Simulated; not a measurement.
# Phonons of RaF₂

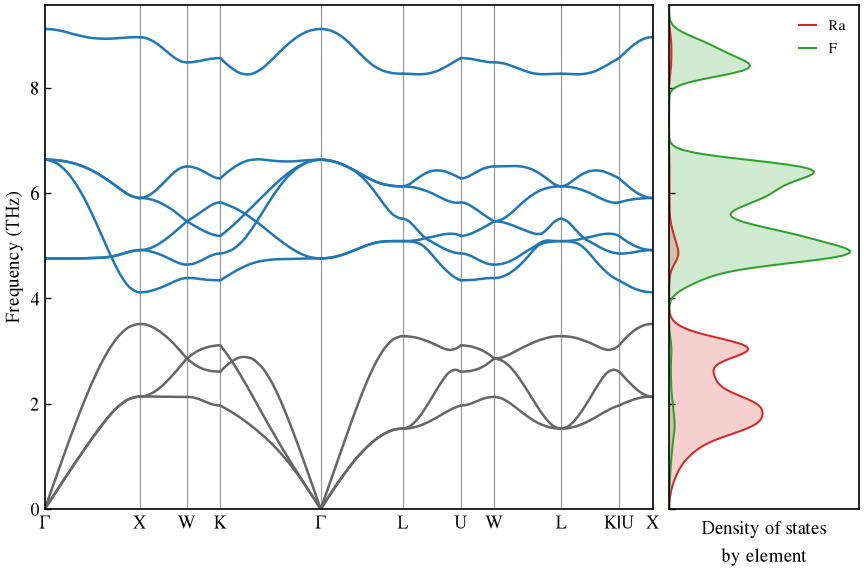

RaF₂, cubic, space group Fm3̄m (No. 225), a = 6.368 Å. Frequencies computed with PBEsol by linear response on a 3 × 3 × 3 mesh of wavevectors (a plane-wave cutoff of 540 eV and 6 × 6 × 6 k-points). Acoustic and optical branches have colours of their own. The density of states beside it is slightly smoothed.

The highest frequency on these lines is 9.12 THz, at Γ. A gap from 6.64 to 8.26 THz parts the highest branch from the rest. F takes the larger part on both sides of the gap: about 65 % under it and about 95 % over it. The density of states peaks near 4.92 THz; half of all modes lie below 4.98 THz. The slopes of the acoustic branches next to Γ give speeds of sound towards X of 1.8 km/s for the two transverse waves and 3.2 km/s for the longitudinal one. Along Γ–X, for example, the two lowest branches coincide: they are the transverse acoustic pair, which reaches 2.13 THz at X. Close to Γ the long-range electric field of the longitudinal optical vibrations matters: towards X the highest mode starts at 9.12 THz, while without that field no zone-centre mode would lie above 6.63 THz.

| point | frequencies (THz) |
| --- | --- |
| Γ | 0.00 (3×), 4.76 (2×), 6.63 (3×), 9.12 |
| X | 2.13 (2×), 3.51, 4.12, 4.92 (2×), 5.91 (2×), 8.96 |
| W | 2.13, 2.86 (2×), 4.39, 4.64, 5.46 (2×), 6.51, 8.48 |
| K | 1.96, 2.61, 3.11, 4.34, 4.85, 5.19, 5.82, 6.28, 8.57 |
| L | 1.53 (2×), 3.28, 5.09 (2×), 5.51, 6.13 (2×), 8.27 |
| U | 1.96, 2.61, 3.11, 4.34, 4.85, 5.19, 5.82, 6.28, 8.57 |

The run (DFPT phonons, PBEsol, RaF2, 3 atoms, k-mesh 6×6×6, cutoff 540 eV, q-mesh 3×3×3) took 4.6 s on 1 × NVIDIA GB200 with 16 threads of Arm Neoverse V2, shared host.
